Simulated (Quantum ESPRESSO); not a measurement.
## Sn (I4_1/amd): phonons by level of theory

Aim: how far do the phonons of Sn (I4_1/amd) hang on the functional and the potentials?

Program: Quantum ESPRESSO 7.5. Level of theory: DFT LDA, scalar-relativistic, plane waves, PseudoDojo norm-conserving pseudopotentials. Results are calculated unless marked as measured.

### 1. Set-up

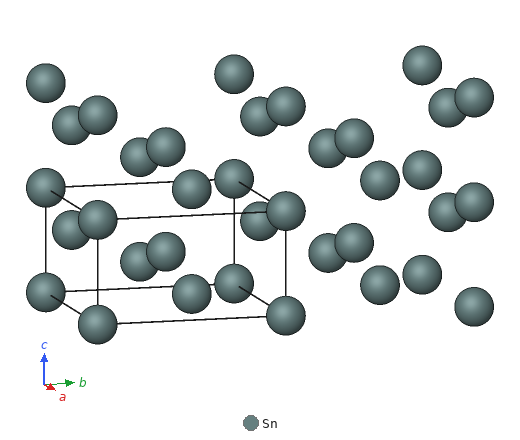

The cell as given, slightly off an axis (tin teal). 1×2×2 cells are drawn. This picture shows the conventional cell, with its axes. Some periodic images of atoms are drawn too.

### 2. A probe with smearing

A cheap run with smearing and empty bands tells whether the crystal has a gap, which decides between fixed occupations and smearing later on.

Contents of probe.in:

```
&control
   calculation = 'scf'
   prefix = 'x'
   outdir = './tmp'
   pseudo_dir = './pseudo'
   tprnfor = .true.
   tstress = .true.
   verbosity = 'high'
/
&system
   ibrav = 0
   nat = 2
   ntyp = 1
   ecutwfc = 72.0
   occupations = 'smearing'
   smearing = 'gaussian'
   degauss = 0.01
/
&electrons
   conv_thr = 1.0d-07
   mixing_beta = 0.7
   electron_maxstep = 100
/
ATOMIC_SPECIES
 Sn    118.7100  Sn.upf
CELL_PARAMETERS angstrom
    -2.940140455    2.940140455    1.599301989
     2.940140455   -2.940140455    1.599301989
     2.940140455    2.940140455   -1.599301989
ATOMIC_POSITIONS crystal
 Sn     0.750000000   0.250000000   0.500000000
 Sn     0.000000000   0.000000000   0.000000000
K_POINTS automatic
 6 6 6 0 0 0
```

The run is started by

```
$ OMP_NUM_THREADS=1 mpirun -n 4 pw.x -nk 4 -in probe.in > probe.out
```

Log:

```text
[banners, grids, parts of the stress and lines that vanish by symmetry left out]
Program PWSCF v.7.5
     Message from routine setup:
     using ibrav=0 with symmetry is DISCOURAGED, use correct ibrav instead
[...]
kinetic-energy cutoff     =      72.0000  Ry
     charge density cutoff     =     288.0000  Ry
     scf convergence threshold =      1.0E-07
[...]
Exchange-correlation= SLA  PW   NOGX NOGC
                           (   1   4   0   0   0   0   0)
[...]
16 Sym. Ops., with inversion, found ( 8 have fractional translation)
[...]
(     0          1          0      )
                  (     0          0          1      )
[...]
( -0.0000000  1.0000000  0.0000000 )
                  (  0.0000000  0.0000000  1.0000000 )
[...]
(     1          0          0      )
[...]
(  0.0000000 -0.0000000 -1.0000000 )
[...]
(    -1         -1         -1      )
                  (     0          1          0      )
[...]
( -1.0000000 -0.0000000 -0.0000000 )
                  ( -0.0000000  0.0000000 -1.0000000 )
[...]
number of k points=    30  Gaussian smearing, width (Ry)=  0.0100
[...]
End of self-consistent calculation
[...]
the Fermi energy is    10.5336 ev
!    total energy              =    -314.31461149 Ry
[...]
convergence has been achieved in   5 iterations
[...]
atom    1 type  1   force =     0.00000000    0.00000000    0.00000000
     atom    2 type  1   force =    -0.00000000   -0.00000000    0.00000000
[...]
Total force =     0.000000     Total SCF correction =     0.000000
[...]
total   stress  (Ry/bohr**3)                   (kbar)     P=      -28.56
[...]
XML data file, charge density, pseudopotentials, collected wavefunctions

   JOB DONE.
```

The job ended after 8 s (4 MPI ranks of Arm Neoverse V1, shared host).

Numbers from this step:

| Property | Result |
| --- | --- |
| volume per atom | 27.65 Å³ |
| pressure | -2.856 GPa |
| gap on the k-mesh | 0 eV |

No gap opens on this mesh, so smearing is kept; the start stands at -2.9 GPa.

### 3. Relaxation

The relaxation runs at a cutoff a fifth above that of the response, since stress converges more slowly with the basis than frequencies do. Forces and stress are brought to rest with tight thresholds.

Contents of relax.in:

```
&control
   calculation = 'vc-relax'
   prefix = 'x'
   outdir = './tmp'
   pseudo_dir = './pseudo'
   tprnfor = .true.
   tstress = .true.
   forc_conv_thr = 2.0d-05
   etot_conv_thr = 1.0d-07
   nstep = 40
/
&system
   ibrav = 0
   nat = 2
   ntyp = 1
   ecutwfc = 86
   occupations = 'smearing'
   smearing = 'mv'
   degauss = 0.02
/
&electrons
   conv_thr = 1.0d-11
   mixing_beta = 0.7
   electron_maxstep = 100
/
&ions
/
&cell
   press_conv_thr = 0.2
/
ATOMIC_SPECIES
 Sn    118.7100  Sn.upf
CELL_PARAMETERS angstrom
    -2.940140455    2.940140455    1.599301989
     2.940140455   -2.940140455    1.599301989
     2.940140455    2.940140455   -1.599301989
ATOMIC_POSITIONS crystal
 Sn     0.750000000   0.250000000   0.500000000
 Sn     0.000000000   0.000000000   0.000000000
K_POINTS automatic
 14 14 14 0 0 0
```

The run is started by

```
$ OMP_NUM_THREADS=1 mpirun -n 4 pw.x -nk 4 -in relax.in > relax.out
```

Log:

```text
[banners, grids, parts of the stress and lines that vanish by symmetry left out]
[banner, memory and clock lines left out]
Program PWSCF v.7.5

[...]
kinetic-energy cutoff     =      86.0000  Ry
     charge density cutoff     =     344.0000  Ry
     scf convergence threshold =      1.0E-11
[...]
energy convergence thresh.=      1.0E-07
     force convergence thresh. =      2.0E-05
     press convergence thresh. =      2.0E-01
     Exchange-correlation= SLA  PW   NOGX NOGC
                           (   1   4   0   0   0   0   0)
[...]
16 Sym. Ops., with inversion, found ( 8 have fractional translation)
[...]
number of k points=   244  Marzari-Vanderbilt smearing, width (Ry)=  0.0200
[...]
End of self-consistent calculation
[...]
the Fermi energy is    10.3971 ev
!    total energy              =    -314.31500553 Ry
[...]
convergence has been achieved in   8 iterations
[...]
atom    1 type  1   force =    -0.00000000   -0.00000000   -0.00000000
     atom    2 type  1   force =     0.00000000    0.00000000    0.00000000
     Total force =     0.000000     Total SCF correction =     0.000000
[...]
total   stress  (Ry/bohr**3)                   (kbar)     P=      -28.63
[...]
number of bfgs steps    =   0
[...]
CELL_PARAMETERS (angstrom)
[...]
ATOMIC_POSITIONS (crystal)
Sn               0.7500000000        0.2500000000        0.5000000000
Sn               0.0000000000        0.0000000000        0.0000000000
[...]
New effective cutoffs (rho, wfc):  347.26   86.86
[...]
End of self-consistent calculation
[...]
the Fermi energy is    10.6196 ev
!    total energy              =    -314.31593506 Ry
[...]
convergence has been achieved in   5 iterations
[...]
atom    1 type  1   force =    -0.00000000    0.00000000   -0.00000000
     atom    2 type  1   force =    -0.00000000    0.00000000   -0.00000000
     Total force =     0.000000     Total SCF correction =     0.000000
[...]
total   stress  (Ry/bohr**3)                   (kbar)     P=      -21.69
[...]
number of bfgs steps    =   1
[...]
CELL_PARAMETERS (angstrom)
[...]
ATOMIC_POSITIONS (crystal)
Sn               0.7500000000        0.2500000000        0.5000000000
Sn               0.0000000000        0.0000000000        0.0000000000
[...]
New effective cutoffs (rho, wfc):  352.35   88.17
[...]
End of self-consistent calculation
[...]
the Fermi energy is    10.9603 ev
!    total energy              =    -314.31681103 Ry
[...]
convergence has been achieved in   7 iterations
[...]
atom    1 type  1   force =     0.00000000    0.00000000    0.00000000
     atom    2 type  1   force =     0.00000000    0.00000000   -0.00000000
     Total force =     0.000000     Total SCF correction =     0.000000
[...]
total   stress  (Ry/bohr**3)                   (kbar)     P=      -10.26
[...]
number of bfgs steps    =   2
[...]
CELL_PARAMETERS (angstrom)
[...]
ATOMIC_POSITIONS (crystal)
[...]
New effective cutoffs (rho, wfc):  356.88   89.35
[...]
End of self-consistent calculation
[...]
the Fermi energy is    11.2666 ev
!    total energy              =    -314.31703611 Ry
[...]
Total force =     0.000000     Total SCF correction =     0.000000
[...]
total   stress  (Ry/bohr**3)                   (kbar)     P=       -0.03
[...]
number of bfgs steps    =   4
[...]
CELL_PARAMETERS (angstrom)
[...]
ATOMIC_POSITIONS (crystal)
[...]
New effective cutoffs (rho, wfc):  356.51   89.27
[...]
the Fermi energy is    11.2431 ev
!    total energy              =    -314.31703772 Ry
[...]
convergence has been achieved in   4 iterations
[...]
atom    1 type  1   force =    -0.00000000    0.00000000    0.00000000
     atom    2 type  1   force =     0.00000000    0.00000000   -0.00000000
     Total force =     0.000000     Total SCF correction =     0.000000
[...]
total   stress  (Ry/bohr**3)                   (kbar)     P=       -0.01
[...]
number of bfgs steps    =   5
[...]
WARNING: bfgs curvature condition failed, Theta= 0.905
[...]
CELL_PARAMETERS (angstrom)
[...]
ATOMIC_POSITIONS (crystal)
[...]
New effective cutoffs (rho, wfc):  356.50   89.28
[...]
the Fermi energy is    11.2433 ev
!    total energy              =    -314.31703777 Ry
[...]
convergence has been achieved in   4 iterations
[...]
atom    1 type  1   force =     0.00000000    0.00000000    0.00000000
     atom    2 type  1   force =     0.00000000    0.00000000   -0.00000000
     Total force =     0.000000     Total SCF correction =     0.000000
[...]
total   stress  (Ry/bohr**3)                   (kbar)     P=       -0.00
[...]
number of bfgs steps    =   6
[...]
CELL_PARAMETERS (angstrom)
[...]
ATOMIC_POSITIONS (crystal)
[...]
New effective cutoffs (rho, wfc):  356.48   89.30
[...]
End of self-consistent calculation
[...]
the Fermi energy is    11.2434 ev
!    total energy              =    -314.31703783 Ry
[...]
convergence has been achieved in   4 iterations
[...]
atom    1 type  1   force =    -0.00000000   -0.00000000   -0.00000000
     atom    2 type  1   force =     0.00000000    0.00000000    0.00000000
     Total force =     0.000000     Total SCF correction =     0.000000
[...]
total   stress  (Ry/bohr**3)                   (kbar)     P=       -0.00
[...]
bfgs converged in   8 scf cycles and   7 bfgs steps
[...]
End of BFGS Geometry Optimization
     Final enthalpy           =    -314.3170378324 Ry
     File ./tmp/x.bfgs deleted, as requested
[...]
CELL_PARAMETERS (angstrom)
[...]
ATOMIC_POSITIONS (crystal)
Sn               0.7500000000        0.2500000000        0.5000000000
Sn               0.0000000000        0.0000000000        0.0000000000
[...]
Final scf calculation at the relaxed structure.
[...]
kinetic-energy cutoff     =      86.0000  Ry
     charge density cutoff     =     344.0000  Ry
     scf convergence threshold =      1.0E-13
[...]
press convergence thresh. =      2.0E-01
     Exchange-correlation= SLA  PW   NOGX NOGC
                           (   1   4   0   0   0   0   0)
[...]
16 Sym. Ops., with inversion, found ( 8 have fractional translation)
[...]
number of k points=   244  Marzari-Vanderbilt smearing, width (Ry)=  0.0200
[...]
c_bands:  1 eigenvalues not converged
     c_bands:  1 eigenvalues not converged
     c_bands:  1 eigenvalues not converged
[...]
End of self-consistent calculation
[...]
the Fermi energy is    11.2434 ev
!    total energy              =    -314.31703457 Ry
[...]
convergence has been achieved in   9 iterations
[...]
atom    1 type  1   force =    -0.00000000    0.00000000    0.00000000
     atom    2 type  1   force =     0.00000000    0.00000000    0.00000000
     Total force =     0.000000     Total SCF correction =     0.000000
[...]
total   stress  (Ry/bohr**3)                   (kbar)     P=       -0.03
[...]
XML data file, charge density, pseudopotentials, collected wavefunctions
```

It took 12 min on 4 MPI ranks; 49 min of CPU time.

Relaxation path:

```csv
step,energy less that of the first step (eV),largest force (eV/Å),pressure (GPa),volume (Å³)
1,0.0000,0.0000,-2.86,55.30
2,-0.0126,0.0000,-2.17,54.50
3,-0.0246,0.0000,-1.03,53.31
4,-0.0276,0.0000,0.09,52.29
5,-0.0276,0.0000,0.00,52.37
6,-0.0276,0.0000,0.00,52.37
7,-0.0276,0.0000,0.00,52.37
8,-0.0277,0.0000,0.00,52.37
9,-0.0276,0.0000,0.00,52.37
```

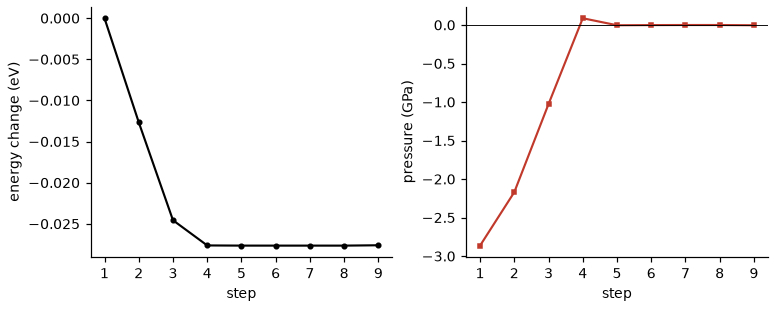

Energy and pressure along the relaxation.

```csv
"conventional cell, symmetrised",before,after,change
a (Å),5.880,5.776,-1.8 %
b (Å),5.880,5.776,-1.8 %
c (Å),3.199,3.139,-1.9 %
volume (Å³/atom),27.65,26.18,-5.3 %
```

The relaxed structure:

```cif
data_structure
_symmetry_space_group_name_H-M 'P 1'
_symmetry_Int_Tables_number 1
_cell_length_a 4.3757
_cell_length_b 4.3757
_cell_length_c 4.3757
_cell_angle_alpha 97.391
_cell_angle_beta 97.391
_cell_angle_gamma 137.963
_cell_volume 52.37
loop_
_atom_site_label
_atom_site_type_symbol
_atom_site_fract_x
_atom_site_fract_y
_atom_site_fract_z
_atom_site_occupancy
Sn1 Sn 0.75000 0.25000 0.50000 1
Sn2 Sn 0.00000 0.00000 0.00000 1
```

The last row of the table of steps is pw.x's closing run on a basis chosen anew for the final cell, so its energy can jump.

Read from the output:

| Item | Value |
| --- | --- |
| volume per atom | 26.18 Å³ |
| pressure | -0.003333 GPa |

The volume changes by -5.3 % from the cell with which this run began.

### 4. Ground state

Perturbation theory inherits every error of the wavefunctions, so the threshold is set near the limit of the arithmetic. Smearing stays on, as the first look found no gap above 0.3 eV.

Contents of scf.in:

```
&control
   calculation = 'scf'
   prefix = 'x'
   outdir = './tmp'
   pseudo_dir = './pseudo'
   tprnfor = .true.
   tstress = .true.
/
&system
   ibrav = 0
   nat = 2
   ntyp = 1
   ecutwfc = 72.0
   occupations = 'smearing'
   smearing = 'mv'
   degauss = 0.02
/
&electrons
   conv_thr = 1.0d-12
   mixing_beta = 0.7
   electron_maxstep = 100
/
ATOMIC_SPECIES
 Sn    118.7100  Sn.upf
CELL_PARAMETERS angstrom
    -2.888193729    2.888193729    1.569423800
     2.888193729   -2.888193729    1.569423800
     2.888193729    2.888193729   -1.569423800
ATOMIC_POSITIONS crystal
 Sn     0.750000000   0.250000000   0.500000000
 Sn     0.000000000   0.000000000   0.000000000
K_POINTS automatic
 14 14 14 0 0 0
```

The run is started by

```
$ OMP_NUM_THREADS=1 mpirun -n 4 pw.x -nk 4 -in scf.in > scf.out
```

Log:

```text
[banners, grids, parts of the stress and lines that vanish by symmetry left out]
[banner, memory and clock lines left out]
Program PWSCF v.7.5

[...]
kinetic-energy cutoff     =      72.0000  Ry
     charge density cutoff     =     288.0000  Ry
     scf convergence threshold =      1.0E-12
[...]
Exchange-correlation= SLA  PW   NOGX NOGC
                           (   1   4   0   0   0   0   0)
[...]
16 Sym. Ops., with inversion, found ( 8 have fractional translation)
[...]
number of k points=   244  Marzari-Vanderbilt smearing, width (Ry)=  0.0200
[...]
End of self-consistent calculation
[...]
the Fermi energy is    11.2434 ev
!    total energy              =    -314.31699166 Ry
[...]
convergence has been achieved in   8 iterations
[...]
atom    1 type  1   force =     0.00000000    0.00000000    0.00000000
     atom    2 type  1   force =     0.00000000    0.00000000    0.00000000
     Total force =     0.000000     Total SCF correction =     0.000000
[...]
total   stress  (Ry/bohr**3)                   (kbar)     P=       -0.19
[...]
XML data file, charge density, pseudopotentials, collected wavefunctions
```

Elapsed: 77 s, on 4 MPI ranks; 5.1 min of CPU time.

Read from the output:

```yaml
pressure: -0.01933 GPa
```

The cell stands at -0.019 GPa, close enough for phonons.

[end of part 1 of 3]

[Host names and launcher messages were left out of these logs when they were recorded.]

[Logs are printed without paths, hosts, clocks, repeated set-up lines and the standing remarks that a program may print on its own settings, such as how far it seeks lower states.]

[Hosts, paths, dates, database ids (printed as entryN), source tags and the programs' standing remarks are cut or masked in the printed files.]
